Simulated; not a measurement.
**GaP: single-point calculation**

GaP (slab, 6 atoms in the cell), computed with DFT PBE, scalar-relativistic, plane waves, PAW, no spin polarisation.

The structure derives from an entry of the Crystallography Open Database. It belongs to a series of runs on one base structure; here: the substrate alone at its places in the stack. Figures and captions count atoms from 1; the log counts them from 0 in places.

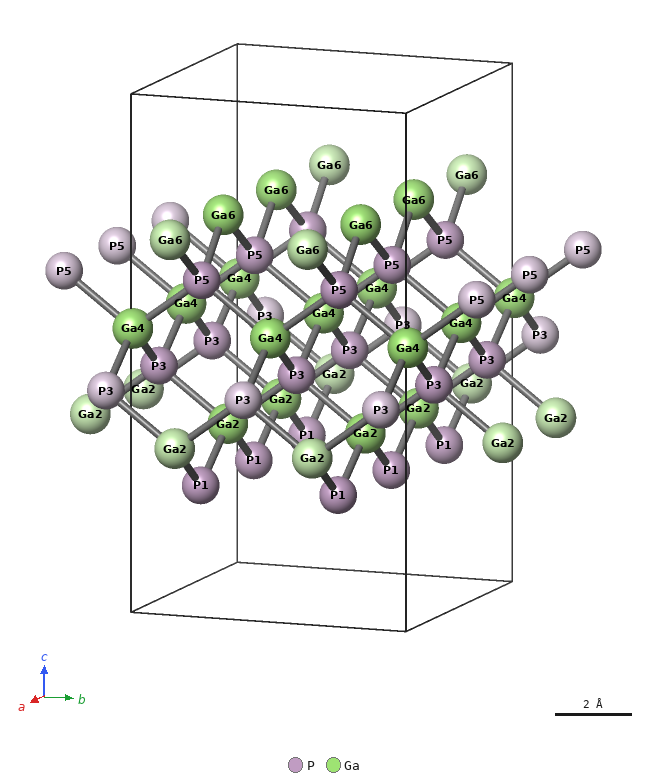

**Figure 1.** The structure as given in the input (ball-and-stick view of the 2 × 2 repeat of the cell, with the vacuum cut short, seen slightly off an axis; neighbours outside the cell are drawn fainter; atoms are numbered from 1 in the order of the input). An atom can appear more than once, as a periodic image.

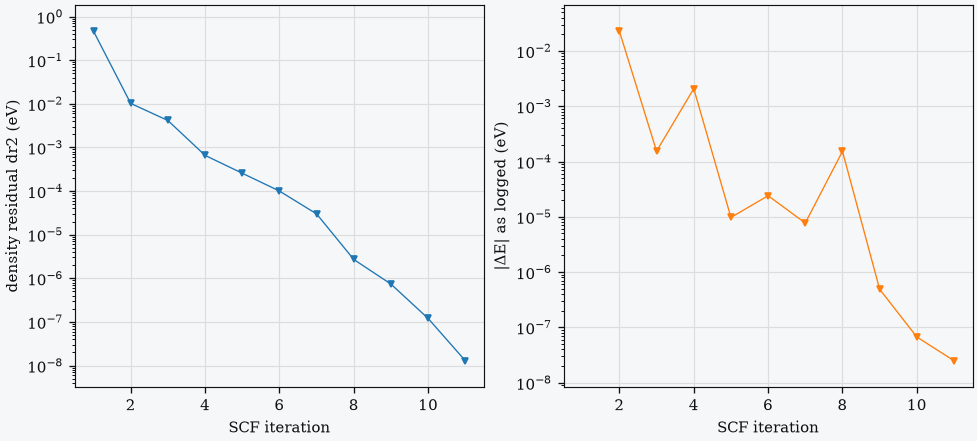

**Figure 2.** Convergence of the self-consistent field: density residual dr2 and size of the energy change against the SCF iteration. The residual falls at every step.

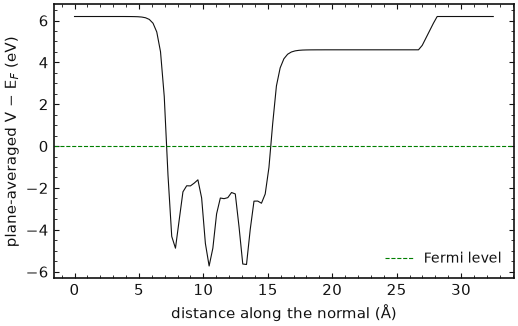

**Figure 3.** Plane average of the electrostatic potential energy of an electron across the cell, from the Fermi level. The vacuum level lies 4.60 eV above the Fermi level on the upper side and 6.19 eV on the lower.

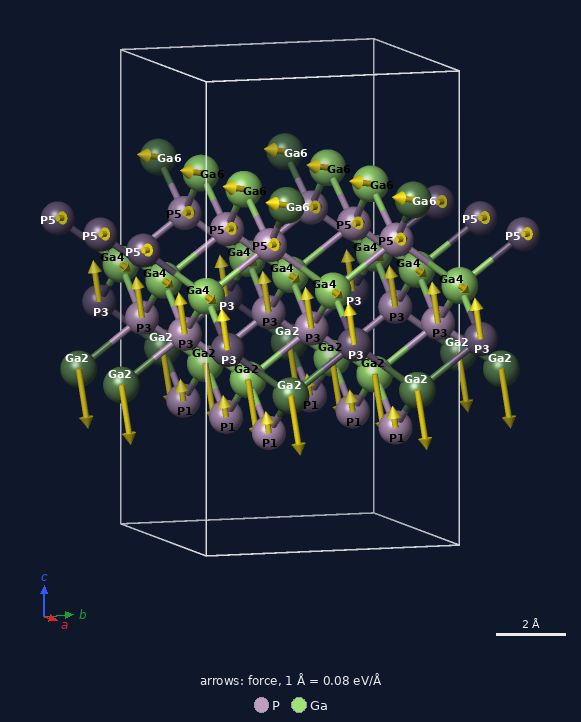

**Figure 4.** Forces on the atoms as yellow arrows (ball-and-stick view of the 2 × 2 repeat of the cell, with the vacuum cut short, seen slightly off an axis; neighbours outside the cell are drawn fainter; atoms are numbered from 1 in the order of the input). The largest act on Ga2 (0.14 eV/Å); P3 (0.10 eV/Å); Ga6 (0.06 eV/Å); P1 (0.05 eV/Å). The geometry is not a stationary point of this energy.

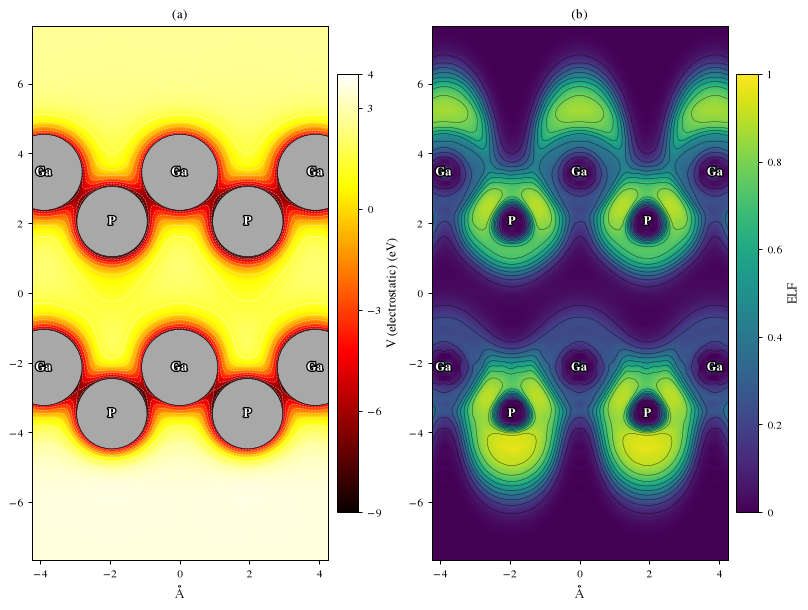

**Figure 5.** (a) electrostatic potential energy of an electron; (b) ELF on the (010) plane of the calculation cell, a cut from vacuum to vacuum. Grey discs, where drawn, cover atomic cores. Ga–P (2.36 Å): the ELF is about 0.75 at the midpoint. Ga–P (2.41 Å): the ELF is about 0.70 at the midpoint. The fields are those of the smooth PAW valence density.

The input that produced these results follows, with the program's output.

The input
```yaml
crystal:
  lattice:
    - [3.8926748905, 0.0, 0.0]
    - [0.0, 3.8926748905, 0.0]
    - [0.0, 0.0, 32.6428502068]
  atoms:
    - { symbol: P, position: [-0.0153373692, 0.5004538957, 0.235301159] }
    - { symbol: Ga, position: [0.4846331394, 0.5050940359, 0.2759264349] }
    - { symbol: P, position: [0.4856377679, 0.0049883039, 0.3196982908] }
    - { symbol: Ga, position: [-0.0143674236, 0.0079503524, 0.3605722859] }
    - { symbol: P, position: [-0.0136514319, 0.5082589896, 0.404133712] }
    - { symbol: Ga, position: [0.485640747, 0.4715542779, 0.4473735748] }
basis:
  ecutwfc: 420
kpoints:
  mp_grid: { grid: [9, 9, 1] }
hamiltonian:
  xc: pbe
scf:
  occupations: { method: gaussian, width: 0.1 }
output:
  forces: true
  stress: true
  eigenvalues: true
  write_density: true
  write_potential: true
  elf: true
  volumetric_format: npy
efield:
  axis: 3
  dipole_correction: true
  ramp_width: 0.04
```

Command:
```bash
dft run input.yaml --threads 4 --pin off --max-ram 10240MiB --backend cpu --events-out ev --progress --plain --runs-dir out
```

The program's output
```
Engine: dft, x86_64-unknown-linux-gnu
Pseudopotentials: kind: paw
Pseudopotential: P, paw, valence charge 5, recommended cutoff 420 eV (normal), P.paw
Pseudopotential: Ga, paw, valence charge 13, recommended cutoff 420 eV (normal), Ga.paw
Functional definition: PBE
  parameter kappa = 0.804
  parameter beta = 0.06672455060314922
  exchange = pbe_x(kappa = kappa, mu = beta*pi^2/3)
  correlation = pbe_c(beta = beta)
Crystal: 6 atoms, lattice volume = 494.634 Å³
Basis set: ecut = 420 eV, 9757 PW (Γ), exchange–correlation on 54×54×450 points (8 copies of the dense FFT grid, shifted against one another)
Bands: 33, of which v1, the nominal top of the filled ones, is band 27 counted from 1 (26 counted from 0)
Symmetry: 1 space group operations
Space group: P1 (ITA 1), of the structure as read, at distance tolerance 7.9e-5 Å
k-points: 41 of 81 (time reversal used)
Non-local potential: P, projectors of the file, l = 0: 2, l = 1: 2, l = 2: 2
Non-local potential: Ga, projectors of the file, l = 0: 2, l = 1: 2, l = 2: 3, l = 3: 1
PAW form: soft (Blöchl's): semilocal exchange-correlation on the pseudo side does not see the compensation charge
PAW one-centre angular grid: P, 110 points (default); XC on 64 Gauss nodes
PAW one-centre angular grid: Ga, 590 points (default); XC on 64 Gauss nodes
Initial density: superposition of atomic densities (neutral atoms: chi_scale 0, normalization atom), corrected by the library's trained network
Initial wavefunctions: pseudopotential atomic-orbital guess
Functional: x = pbe(κ = 0.804, μ = 0.2195149727645171), c = pbe(β = 0.06672455060314922)
SCF iter   1: F=—  HF=-13615.150967 eV  |F-HF|=—  |Δ(HF+E_count)|=         —  Δρ=2.16e-3  dr2=4.60e-1  ethr=1.77e-3  p=0.126 e·Å  D=4.60e-2 V/Å  ΔV_dip=-1.50 eV  dr2_dipole=1.18e-1  V_vac-E_F(+/−)=4.66/6.16 eV  ⟨swp⟩=11.2  Hψ=8072  notcnv=0
efield: sawtooth ramp at fractional position 0.8213 (placed from the atoms, in the widest stretch of the axis that holds none; the zero of the levels goes with the place), width 0.0400; the density the first Hamiltonian is built on has a dipole p = 0.126 e·Å; the dipole correction subtracts the counter field D = 4.60e-2 V/Å, which shifts the + side's vacuum level by -1.50 eV against the − side's; the planar-averaged density in the ramp window peaks in size at 2.8e-6 e/Å³
preconditioner: auto → LDOS  [metal: Δε(μ)=0.044 eV  Ē_g=12.939 eV  σ=0.100 eV  W_gap=0.24  n_scr=62 (ndim 8)  ℏωp=12.3 eV  f_vac=0.678  D(μ)=3.78/eV (n_scr^D=12)  β→1.0]
SCF iter   2: F=—  HF=-13615.128251 eV  |F-HF|=—  |Δ(HF+E_count)|=   2.27e-2  Δρ=1.18e-3  dr2=1.02e-2  ethr=8.52e-4  p=0.131 e·Å  D=4.79e-2 V/Å  ΔV_dip=-1.56 eV  dr2_dipole=5.41e-4  V_vac-E_F(+/−)=4.63/6.20 eV  ⟨swp⟩=2.2  Hψ=1842  notcnv=0  defer=41
SCF iter   3: F=—  HF=-13615.128097 eV  |F-HF|=—  |Δ(HF+E_count)|=   1.54e-4  Δρ=7.87e-4  dr2=4.14e-3  ethr=1.90e-5  p=0.132 e·Å  D=4.82e-2 V/Å  ΔV_dip=-1.57 eV  dr2_dipole=1.41e-4  V_vac-E_F(+/−)=4.62/6.20 eV  ⟨swp⟩=2.0  Hψ=2474  notcnv=0  defer=41
SCF iter   4: F=—  HF=-13615.126020 eV  |F-HF|=—  |Δ(HF+E_count)|=   2.08e-3  Δρ=2.04e-4  dr2=6.57e-4  ethr=7.67e-6  p=0.132 e·Å  D=4.84e-2 V/Å  ΔV_dip=-1.58 eV  dr2_dipole=4.80e-5  V_vac-E_F(+/−)=4.61/6.19 eV  ⟨swp⟩=2.0  Hψ=2404  notcnv=0  defer=41
SCF iter   5: F=—  HF=-13615.126010 eV  |F-HF|=—  |Δ(HF+E_count)|=   9.74e-6  Δρ=1.18e-4  dr2=2.56e-4  ethr=1.22e-6  p=0.133 e·Å  D=4.87e-2 V/Å  ΔV_dip=-1.59 eV  dr2_dipole=3.75e-5  V_vac-E_F(+/−)=4.60/6.19 eV  ⟨swp⟩=3.0  Hψ=2451  notcnv=0  defer=41
SCF iter   6: F=—  HF=-13615.125986 eV  |F-HF|=—  |Δ(HF+E_count)|=   2.41e-5  Δρ=6.77e-5  dr2=1.00e-4  ethr=4.73e-7  p=0.133 e·Å  D=4.88e-2 V/Å  ΔV_dip=-1.59 eV  dr2_dipole=1.42e-5  V_vac-E_F(+/−)=4.60/6.19 eV  ⟨swp⟩=2.0  Hψ=1780  notcnv=0  defer=41
SCF iter   7: F=—  HF=-13615.125978 eV  |F-HF|=—  |Δ(HF+E_count)|=   7.72e-6  Δρ=3.05e-5  dr2=2.99e-5  ethr=1.85e-7  p=0.133 e·Å  D=4.88e-2 V/Å  ΔV_dip=-1.59 eV  dr2_dipole=4.77e-6  V_vac-E_F(+/−)=4.60/6.19 eV  ⟨swp⟩=2.3  Hψ=1871  notcnv=0  defer=41
SCF iter   8: F=—  HF=-13615.125825 eV  |F-HF|=—  |Δ(HF+E_count)|=   1.53e-4  Δρ=1.52e-5  dr2=2.70e-6  ethr=5.53e-8  p=0.133 e·Å  D=4.88e-2 V/Å  ΔV_dip=-1.59 eV  dr2_dipole=1.46e-7  V_vac-E_F(+/−)=4.60/6.19 eV  ⟨swp⟩=2.1  Hψ=2366  notcnv=0  defer=39
SCF iter   9: F=—  HF=-13615.125824 eV  |F-HF|=—  |Δ(HF+E_count)|=   4.90e-7  Δρ=5.66e-6  dr2=7.36e-7  ethr=5.01e-9  p=0.133 e·Å  D=4.88e-2 V/Å  ΔV_dip=-1.59 eV  dr2_dipole=6.56e-8  V_vac-E_F(+/−)=4.60/6.19 eV  ⟨swp⟩=2.0  Hψ=2425  notcnv=0  defer=39
SCF iter  10: F=—  HF=-13615.125824 eV  |F-HF|=—  |Δ(HF+E_count)|=   6.72e-8  Δρ=2.10e-6  dr2=1.20e-7  ethr=1.36e-9  p=0.133 e·Å  D=4.88e-2 V/Å  ΔV_dip=-1.59 eV  dr2_dipole=1.44e-9  V_vac-E_F(+/−)=4.60/6.19 eV  ⟨swp⟩=2.0  Hψ=2424  notcnv=0  defer=39
SCF iter  11: F=-13615.125824 eV  HF=-13615.125824 eV  |F-HF|=9.33e-9  |Δ(HF+E_count)|=   2.50e-8  Δρ=9.65e-7  dr2=1.29e-8  ethr=1.85e-10  p=0.133 e·Å  D=4.88e-2 V/Å  ΔV_dip=-1.59 eV  dr2_dipole=9.54e-10  V_vac-E_F(+/−)=4.60/6.19 eV  ⟨swp⟩=18.6  Hψ=11929  notcnv=0
SCF 1 converged in 11 iterations: F = -13615.125824 eV  dr2 = 1.29e-8
  greatest PAW one-centre occupation: 0.995 electrons in one spin orbital (limit 2), on the Ga atom at site 5 (counted from 0), in its partial waves of l = 2
WARN: The output density's exchange-correlation potential varies sharply where the density is thin. Do not read a vacuum level from v_tot or v_xc, or from such a field of the output density. On a cell that repeats whose density bears no net charge and no dipole along the vacuum's axis use v_es (v_loc + v_h of the components); under efield.dipole_correction with no amplitude use v_es + v_field, which holds any external_charges[].barrier, or the levels of the report's work_function block, which leave it out; under a non-zero efield.amplitude the vacuum is tilted and has no level; on a cell that repeats and bears such a dipole with no correction it is tilted too, and efield.dipole_correction with no amplitude gives each side of its ramp a level where efield: is served; in a cell that repeats whose density bears a net charge (total_charge, or a fill off its count) it is curved and has none; of a slab under crystal.periodic whose density bears no net charge use v_es, which has a level on each side, short of where the two are joined; of another it falls or rises all the way out and has none; of a slab beside external_charges read slab_vacuum_level instead, which it has where they leave it neutral. The grid or the basis barely resolves most such structure, and the values can differ between equally converged runs; as a rule a tighter scf.convergence.dr2_threshold does not remove it. Where the density itself ripples (under the LDA too) a higher basis.ecutwfc lessens it. The files hold the spikes' plane waves up to the density's cutoff. Files: v_tot_of_output_density and the like, and their columns of v_z.tsv (output.write_potential); v_xc_of_output_density and the like, and their columns of v_comp_z.tsv (output.write_potential_components). Measured: with its Gaussian average of σ = 0.25 Å subtracted twice, the exchange-correlation potential is over 0.1 eV at 8 of the grid points where the equally averaged density (valence and model cores) is under 1e-3 e/Å³, and 0.130 eV at the most among them, at an averaged density of 9.1e-4 e/Å³. The input density's (outcome.potential() and, of a run that writes arrays, v_tot and v_xc) is over 0.1 eV, so measured, at 8 points of its own thin density, 0.130 eV at the most. See output.write_potential in the manual, Limitations
SCF converged after 11 iterations
Free energy (F): -13615.125824 eV
Harris-Foulkes:  -13615.125824 eV  (|F-HF|=9.33e-9)
Internal energy: -13615.107382 eV  (E = F + TS)
E sigma→0 (E₀):  -13615.116603 eV
Entropy (-TS):   -0.018442 eV (-3.074 meV/atom)
Fermi energy:    -2.313025 eV
Dipole field:    D = 0.048753 V/Å  (p = 0.133269 e·Å, saw-weighted, corrected)
Work function:   Φ+ = 4.5997 eV   Φ− = 6.1912 eV
Levels:          The Fermi level and band energies are counted from a zero that moves with the ramp; work functions are not
--- Per-component energies (eV) ---
  E_band       = -667.541297
  E_kinetic    = 549.321641
  E_local      = -59582.151152  (includes V_loc(G=0)·N_el)
  E_nonlocal   = 1372.657451
  E_hartree    = 29295.903975
  E_xc         = -387.257653
  E_vxc        = -349.766338  (∫ρ·V_xc dr)
  E_paw        = -7670.072416  (= ΣΔE_a)
  E_vpaw       = -1248.708598  (= ΣTr[D̂ρ^β])
  E_aug_tail   = -0.000306  (compensation charges beyond the density's cutoff)
  E_efield     = 0.003249  (sawtooth field / dipole correction)
  E_vefield    = -0.715683  (∫n·V_field dr)
  E_ewald      = 22806.487828
  E_smearing   = -0.018442  (= −TS)
  E_closure    = -0.000000  (closes the sum)
  Σ components = -13615.125824   (vs F -13615.125824, Δ=0.00e0)
--- Forces (eV/Å), atoms counted from 1 ---
  atom   1  P      0.00296765    -0.00859793     0.05241592
  atom   2  Ga     0.00092718     0.02306843    -0.14219080
  atom   3  P     -0.00265063    -0.01400181     0.09792805
  atom   4  Ga     0.00090883     0.02382025    -0.01845825
  atom   5  P     -0.02086636     0.03496860    -0.00065002
  atom   6  Ga     0.01871331    -0.05925168     0.01097100
  max |Σ_I F_I| component: 1.59e-5 eV/Å
--- Stress (GPa, compression-positive) ---
       -0.055427      -0.001555       0.003949
       -0.001555      -0.605050      -0.041476
        0.003949      -0.041476       0.025407
  P = ⅓ Tr σ = -0.2117 GPa (-2.117 kbar)
--- Band table (eV; the first three rows and the last of 41) ---
  k-point 0: bands = ["-17.0317", "-16.9816", "-16.9457", "-16.9245", "-16.9038", "-16.8906", "-16.8872", "-16.8611", "-16.8467", "-16.8334", "-16.4047", "-16.3546", "-16.3121", "-16.2865", "-16.2377", "-14.2397", "-13.1371", "-11.6489", "-8.2662", "-6.0434", "-4.5965", "-4.4958", "-3.5973", "-3.5469", "-3.3636", "-2.5716", "-1.9536", "-1.3114", "-0.4034", "-0.2073", "0.4118", "0.7238", "1.2288"]
  k-point 1: bands = ["-17.0310", "-16.9797", "-16.9470", "-16.9241", "-16.9057", "-16.8912", "-16.8858", "-16.8626", "-16.8468", "-16.8332", "-16.4035", "-16.3575", "-16.3119", "-16.2857", "-16.2390", "-14.1443", "-13.0658", "-11.6394", "-8.2105", "-6.2577", "-4.7314", "-4.5237", "-4.4291", "-3.5565", "-2.9215", "-2.5833", "-2.2125", "-1.4685", "-0.2761", "0.2902", "0.4694", "0.7627", "1.4747"]
  k-point 2: bands = ["-17.0312", "-16.9749", "-16.9490", "-16.9231", "-16.9097", "-16.8927", "-16.8822", "-16.8665", "-16.8469", "-16.8329", "-16.4046", "-16.3602", "-16.3114", "-16.2836", "-16.2423", "-13.8687", "-12.8746", "-11.6417", "-8.0910", "-6.8720", "-5.5599", "-4.8973", "-4.3159", "-3.4545", "-2.8430", "-2.6304", "-2.5940", "-1.8280", "-0.4007", "0.1393", "0.5599", "1.2045", "2.1565"]
  k-point 40: bands = ["-16.9988", "-16.9867", "-16.9620", "-16.9393", "-16.9117", "-16.9080", "-16.8936", "-16.8602", "-16.8529", "-16.7994", "-16.3760", "-16.3673", "-16.3451", "-16.2529", "-16.2515", "-12.8849", "-12.4759", "-11.0471", "-8.7247", "-8.3381", "-7.5833", "-5.1054", "-4.3424", "-4.2255", "-3.7242", "-3.0911", "-2.6763", "-1.3613", "0.4839", "0.8189", "1.2890", "1.5506", "2.3437"]
```

Summary

| quantity | value |
| --- | --- |
| outcome | converged |
| electrons treated | 54 |
| free energy | −13615.1258 eV |
| work function, top face | 4.60 eV |
| work function, bottom face | 6.19 eV |
| Fermi energy | −2.313 eV |
| gap on the k-point mesh | none (metallic) |
| work function (upper face) | 4.60 eV |
| largest force (length of the vector) | 0.144 eV/Å |
| hardware | 4 threads of Intel Xeon (Granite Rapids), 192 GiB of memory available, shared host |
| wall time | 14 s (CPU time 53 s) |
| peak memory | 1.1 GiB |

Warnings of the run: the exchange-correlation potential is rough where the density is thin.
